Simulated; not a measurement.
# LiBr: vibrational heat capacity

LiBr (space group Fm3̄m, No. 225), with a = 5.310 Å. The phonons behind the curve were computed with LDA from force constants that density-functional perturbation theory gave on 4 × 4 × 4 wavevectors, at the computed lattice constants.

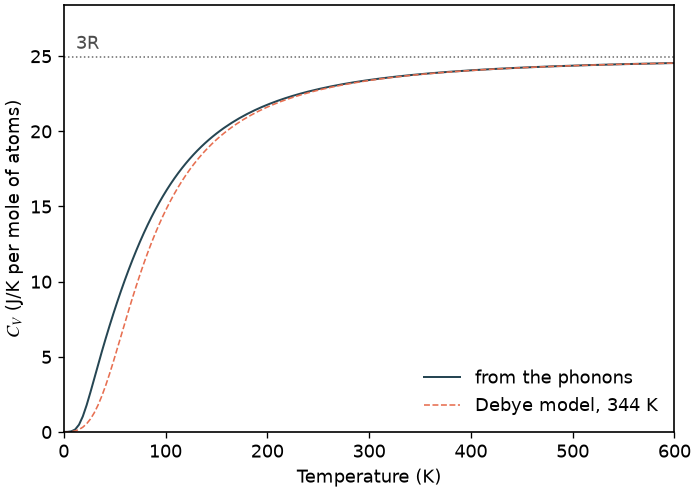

At 300 K the heat capacity is 23.4 J/K per mole of atoms, 94 % of the classical 3R = 24.9. Half of 3R is reached at 74 K and 90 % at 230 K. The highest phonon frequency is 374 cm⁻¹, which corresponds to 538 K: far below that temperature the stiffest modes are hardly excited. The dashed line is a Debye model with 344 K, taken from the second moment of the spectrum. It departs most near 45 K, where it is 3.2 J/K lower than the sum over the computed modes. All of this is harmonic, at constant volume.

The run (DFPT phonons, LDA, LiBr, 2 atoms, k-mesh 8×8×8, cutoff 420 eV, q-mesh 4×4×4) took 2.6 min on 4 threads of Arm Neoverse N1, overloaded host.
